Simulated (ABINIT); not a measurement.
# MgO (P6_3mc): G0W0 with ABINIT, start to end

Wanted: ground state, empty states, screening and self-energy for MgO (P6_3mc).

Program: ABINIT 10.8.3. Level of theory: LDA and many-body steps on it, plane waves. Results are calculated unless marked as measured.

**1. The starting structure**

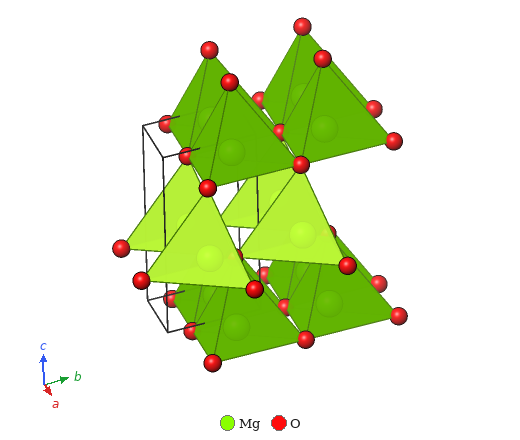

The starting structure, seen slightly off an axis (magnesium green, oxygen red). 2×2×1 cells are drawn. Some periodic images of atoms are drawn too.

The cell and positions are those that the Materials Project relaxed with its own functionals (PBE, PBE+U or r2SCAN), kept fixed. This is not the form that MgO usually takes at ambient conditions.

**2. Ground state**

This step: ABINIT 10.8.3; DFT, LDA, plane waves, norm-conserving pseudopotentials.

The ground-state density comes first.

Input file run.abi:

```
acell 3*1.0 Angstrom
rprim 
  3.307786986490 0.000000000027 0.000000000000
  -1.653893493269 2.864627560595 0.000000000000
  0.000000000000 0.000000000000 4.982881670000
ntypat 2
znucl 12 8
natom 4
typat 1 1 2 2
xred 
  0.333333333333 0.666666666667 0.002159740000
  0.666666666667 0.333333333333 0.502159740000
  0.333333333333 0.666666666667 0.402440260000
  0.666666666667 0.333333333333 0.902440260000
pp_dirpath "pseudos"
pseudos "Mg.upf, O.upf"
ecut 38
ngkpt 6 6 4
nshiftk 1
shiftk 0 0 0
kptopt 1
chksymbreak 0
nband 22
occopt 1
tolvrs 1e-10
nstep 60
prtwf 0
indata_prefix "in"
outdata_prefix "out"
tmpdata_prefix "tmp"
```

Command:

```sh
$ OMP_NUM_THREADS=1 mpirun -n 8 abinit run.abi > log
```

Numbers of over 12 decimals in the logs are rounded to 6 here.

The log of the run:

```text
.Version 10.8.3 of ABINIT. v10.8.2 released Aug 2026.

 Symmetries : space group P6_3 m c (#186); Bravais hP (primitive hexag.)
================================================================================
 Values of the parameters that define the memory need of the present run
     intxc =       0    ionmov =       0      iscf =       7    lmnmax =       5
     lnmax =       5     mgfft =      54  mpssoang =       3    mqgrid =    3001
     natom =       4  nloc_mem =       1    nspden =       1   nspinor =       1
    nsppol =       1      nsym =      12    n1xccc =    2501    ntypat =       2
    occopt =       1   xclevel =       1
-    mband =          22        mffmem =           1         mkmem =           3
       mpw =        3588          nfft =       69984          nkpt =          21
================================================================================
  Rough estimation (10% accuracy) of disk space for files :
================================================================================

--------------------------------------------------------------------------------
------------- Echo of variables that govern the present computation ------------
--------------------------------------------------------------------------------
 -outvars: echo values of preprocessed input variables --------
            acell      1.8897261259E+00  1.8897261259E+00  1.8897261259E+00 Bohr

      chksymbreak           0
             ecut      3.80000000E+01 Hartree
-          fftalg         312

              ixc       -1012
              kpt      0.00000000E+00  0.00000000E+00  0.00000000E+00
                       1.66666667E-01  0.00000000E+00  0.00000000E+00
                       3.33333333E-01  0.00000000E+00  0.00000000E+00
                       5.00000000E-01  0.00000000E+00  0.00000000E+00
                       1.66666667E-01  1.66666667E-01  0.00000000E+00
                       3.33333333E-01  1.66666667E-01  0.00000000E+00
                       3.33333333E-01  3.33333333E-01  0.00000000E+00
                       0.00000000E+00  0.00000000E+00  2.50000000E-01
                       1.66666667E-01  0.00000000E+00  2.50000000E-01
   [... 10 further rows ...]
                       3.33333333E-01  1.66666667E-01  5.00000000E-01
                       3.33333333E-01  3.33333333E-01  5.00000000E-01
         kptrlatt        6    0    0      0    6    0      0    0    4
          kptrlen      3.75048689E+01
P           mkmem           3
            natom           4
            nband          22
            ngfft          36      36      54
             nkpt          21
            nstep          60
             nsym          12
           ntypat           2
              occ      2.000000  2.000000  2.000000  2.000000  2.000000  2.000000
                       2.000000  2.000000  2.000000  2.000000  2.000000  2.000000
                       2.000000  2.000000  2.000000  2.000000  0.000000  0.000000
                       0.000000  0.000000  0.000000  0.000000
            prtwf           0
            rprim      3.3077869865E+00  2.7000000000E-11  0.0000000000E+00
[...]
spgroup         186

           tolvrs      1.00000000E-10

             xred      3.3333333333E-01  6.6666666667E-01  2.1597400000E-03
[...]
znucl       12.00000    8.00000

================================================================================

 chkinp: Checking input parameters for consistency.

================================================================================
== DATASET  1 ==================================================================
-   mpi_nproc: 8, omp_nthreads: 1 (-1 if OMP is not activated)

--- !DatasetInfo
iteration_state: {dtset: 1, }
dimensions: {natom: 4, nkpt: 21, mband: 22, nsppol: 1, nspinor: 1, nspden: 1, mpw: 3588, }
cutoff_energies: {ecut:  38.0, pawecutdg:  -1.0, }
electrons: {nelect:   3.20000000E+01, charge:   0.00000000E+00, occopt:   1.00000000E+00, tsmear:   1.00000000E-02, }

 Real(R)+Recip(G) space primitive vectors, cartesian coordinates (Bohr,Bohr^-1):
 R(1)=  6.2508115  0.0000000  0.0000000  G(1)=  0.1599792  0.0923641  0.0000000
 R(2)= -3.1254057  5.4133615  0.0000000  G(2)=  0.0000000  0.1847281  0.0000000
 R(3)=  0.0000000  0.0000000  9.4162817  G(3)=  0.0000000  0.0000000  0.1061990
 Unit cell volume ucvol=  3.1862722E+02 bohr^3
 Angles (23,13,12)=  9.00000000E+01  9.00000000E+01  1.20000000E+02 degrees

 getcut: wavevector=  0.0000  0.0000  0.0000  ngfft=  36  36  54
         ecut(hartree)=     38.000   => boxcut(ratio)=   2.06660

--- Pseudopotential description ------------------------------------------------
- Mg Generated using ONCVPSP code by D. R. Hamann
- 12.00000  10.00000  180309                  znucl, zion, pspdat
12 -1012 1 -1 1510                            pspcod,pspxc,lmax,lloc,mmax
     nproj     2     2     0
  pspatm : epsatm=    9.23542517
         --- l  ekb(1:nproj) -->
[...]
pspatm: atomic psp has been read  and splines computed

- O Generated using ONCVPSP code by D. R. Hamann
-  8.00000   6.00000  201201                  znucl, zion, pspdat
12 -1012 2 -1 926                             pspcod,pspxc,lmax,lloc,mmax
     nproj     2     2     1
  pspatm : epsatm=    6.27558587
[...]
tolerances: {tolvrs: 1.00E-10, }

     iter   Etot(hartree)      deltaE(h)  residm     vres2
 ETOT  1  -151.45498936456    -1.515E+02 1.254E-01 9.328E+02
 ETOT  2  -151.41701801720     3.797E-02 1.612E-02 1.122E+03
 ETOT  3  -151.80808471028    -3.911E-01 1.018E-02 1.636E+01
 ETOT  4  -151.81308592453    -5.001E-03 1.237E-03 5.812E-01
 ETOT  5  -151.81324690512    -1.610E-04 6.108E-04 1.496E-02
 ETOT  6  -151.81324958436    -2.679E-06 2.930E-04 2.959E-03
 ETOT  7  -151.81325040815    -8.238E-07 1.851E-04 1.289E-05
 ETOT  8  -151.81325041147    -3.324E-09 8.275E-05 2.693E-07
 ETOT  9  -151.81325041156    -8.748E-11 4.780E-05 3.268E-09
 ETOT 10  -151.81325041156    -1.137E-13 2.077E-05 3.422E-10
 ETOT 11  -151.81325041156    -2.984E-12 1.161E-05 1.160E-11

 At SCF step   11       vres2   =  1.16E-11 < tolvrs=  1.00E-10 =>converged.

 Cartesian components of stress tensor (hartree/bohr^3)
  sigma(1 1)=  1.84772402E-04  sigma(3 2)=  0.00000000E+00
  sigma(2 2)=  1.84772402E-04  sigma(3 1)=  0.00000000E+00
  sigma(3 3)=  1.69018262E-04  sigma(2 1)=  2.15007664E-15

--- !ResultsGS
iteration_state: {dtset: 1, }
comment   : Summary of ground state results
lattice_vectors:
- [  6.2508115,   0.0000000,   0.0000000, ]
- [ -3.1254057,   5.4133615,   0.0000000, ]
- [  0.0000000,   0.0000000,   9.4162817, ]
lattice_lengths: [   6.25081,    6.25081,    9.41628, ]
lattice_angles: [ 90.000,  90.000, 120.000, ] # degrees, (23, 13, 12)
lattice_volume:   3.1862722E+02
convergence: {deltae: -2.984E-12, res2:  1.160E-11, residm:  1.161E-05, diffor: null, }
etotal    :  -1.51813250E+02
entropy   :   0.00000000E+00
fermie    :   7.30644150E-02
cartesian_stress_tensor: # hartree/bohr^3
- [  1.84772402E-04,   2.15007664E-15,   0.00000000E+00, ]
- [  2.15007664E-15,   1.84772402E-04,   0.00000000E+00, ]
- [  0.00000000E+00,   0.00000000E+00,   1.69018262E-04, ]
pressure_GPa:  -5.2817E+00
xred      :
- [  3.3333E-01,   6.6667E-01,   2.1597E-03, Mg]
- [  6.6667E-01,   3.3333E-01,   5.0216E-01, Mg]
- [  3.3333E-01,   6.6667E-01,   4.0244E-01,  O]
- [  6.6667E-01,   3.3333E-01,   9.0244E-01,  O]
cartesian_forces: # hartree/bohr
- [  2.01922175E-30,   4.27459347E-30,   7.36700197E-04, ]
- [ -6.73073915E-31,   2.72019584E-30,   7.36700197E-04, ]
- [ -6.73073915E-31,   2.72019584E-30,  -7.36700197E-04, ]
- [ -6.73073915E-31,  -9.71498515E-30,  -7.36700197E-04, ]
force_length_stats: {min:   7.36700197E-04, max:   7.36700197E-04, mean:   7.36700197E-04, }

 Integrated electronic density in atomic spheres:
 ------------------------------------------------
 Atom  Sphere_radius  Integrated_density
[...]
4        2.00000          6.25429356
================================================================================

 ----iterations are completed or convergence reached----

 Mean square residual over all n,k,spin=   56.544E-09; max=  11.612E-06
 reduced coordinates (array xred) for    4 atoms
       0.333333333333      0.666666666667      0.002159740000
       0.666666666667      0.333333333333      0.502159740000
       0.333333333333      0.666666666667      0.402440260000
       0.666666666667      0.333333333333      0.902440260000
 rms dE/dt=  4.0052E-03; max dE/dt=  6.9916E-03; dE/dt below (all hartree)
    1      -0.000000000000      0.000000000000     -0.006882381301
    2       0.000000000000      0.000000000000     -0.006882381301
    3       0.000000000000      0.000000000000      0.006991571830
    4       0.000000000000      0.000000000000      0.006991571830

 cartesian coordinates (angstrom) at end:
    1     -1.6e-11     1.909752     0.010762
    2      1.653893     0.954876     2.502203
    3     -1.6e-11     1.909752     2.005312
    4      1.653893     0.954876     4.496753

 cartesian forces (hartree/bohr) at end:
    1      0.000000     0.000000     0.0007367
    2     -0.000000     0.000000     0.0007367
    3     -0.000000     0.000000    -0.0007367
    4     -0.000000    -0.000000    -0.0007367
 frms,max,avg= 4.2533406E-04 7.3670020E-04   0.000E+00  0.000E+00 -5.798E-06 h/b

 cartesian forces (eV/Angstrom) at end:
    1      0.000000     0.000000     0.037883
    2     -0.000000     0.000000     0.037883
    3     -0.000000     0.000000    -0.037883
    4     -0.000000    -0.000000    -0.037883
 frms,max,avg= 2.1871557E-02 3.7882647E-02   0.000E+00  0.000E+00 -2.981E-04 e/A
 length scales=  1.889726125908  1.889726125908  1.889726125908 bohr
              =  1.000000000000  1.000000000000  1.000000000000 angstroms
 prteigrs : about to open file out_EIG
 Fermi (or HOMO) energy (hartree) =   0.07306   Average Vxc (hartree)=  -0.38801
 Eigenvalues (hartree) for nkpt=  21  k points:
 kpt#   1, nband= 22, wtk=  0.00694, kpt=  0.0000  0.0000  0.0000 (reduced coord)
  -2.53961   -2.53944   -1.34521   -1.34336   -1.34308   -1.34308   -1.34274   -1.34274
  -0.51235   -0.48025   -0.04923    0.04396    0.04396    0.05667    0.05667    0.07306
   0.19725    0.37936    0.44647    0.58291    0.58291    0.65718
 prteigrs : prtvol=0 or 1, do not print more k-points.

--- !EnergyTerms
iteration_state     : {dtset: 1, }
comment             : Components of total free energy in Hartree
kinetic             :  9.01996613008334E+01
hartree             :  4.93489115375280E+01
xc                  : -2.38160680521001E+01
Ewald energy        : -8.35302083942087E+01
psp_core            :  3.11556778602325E+00
local_psp           : -1.45291583662519E+02
non_local_psp       : -4.18395309271214E+01
total_energy        : -1.51813250411564E+02
total_energy_eV     : -4.13104899420691E+03
band_energy         : -2.80153133508003E+01

 Cartesian components of stress tensor (hartree/bohr^3)
  sigma(1 1)=  1.84772402E-04  sigma(3 2)=  0.00000000E+00
  sigma(2 2)=  1.84772402E-04  sigma(3 1)=  0.00000000E+00
  sigma(3 3)=  1.69018262E-04  sigma(2 1)=  2.15007664E-15

-Cartesian components of stress tensor (GPa)         [Pressure= -5.2817E+00 GPa]
- sigma(1 1)=  5.43619175E+00  sigma(3 2)=  0.00000000E+00
- sigma(2 2)=  5.43619174E+00  sigma(3 1)=  0.00000000E+00
- sigma(3 3)=  4.97268896E+00  sigma(2 1)=  6.32574386E-11

== END DATASET(S) ==============================================================
================================================================================

 -outvars: echo values of variables after computation  --------
           etotal     -1.5181325041E+02
            nband          22
             nkpt          21
          spgroup         186
 [... the other variables as echoed above ...]

 Calculation completed.
```

The job ended after 8.1 s (8 MPI ranks of Arm Neoverse V2, shared host; peak memory 0.57 GiB).

This step gave:

- total energy: -4131.0490 eV
- gap: 3.379 eV
- k of the valence top: 0, 0, 0
- k of the conduction bottom: 0, 0, 0
- least direct gap: 3.379 eV
- pressure: -5.282 GPa

The gap is direct, at Γ.

The cutoff was set for levels, not for stress, so the pressure can be off by some GPa.

(Continued in part 2 of 3.)

[Paths, hosts, dates, memory and timing lines, banners, echoed tables and standing remarks are left out of the program output.]

[Logs are printed without paths, hosts, clocks, repeated set-up lines and the standing remarks that a program may print on its own settings, such as how far it seeks lower states.]

[Runs of the session that timed out or met a known fault of the program may be left out.]

[Hosts, paths, dates, database ids (printed as entryN), source tags and the programs' standing remarks are cut or masked in the printed files.]

[G0W0 gaps are taken among the corrected bands and points alone; a level outside them can change the order at an edge.]

[Where the unnamed code stands beside ABINIT at settings called matched, ABINIT's density can come from a denser mesh and the files from another edition; pairs whose starting gaps differed by over 0.03 eV were left out, so agreement reads better than it is.]
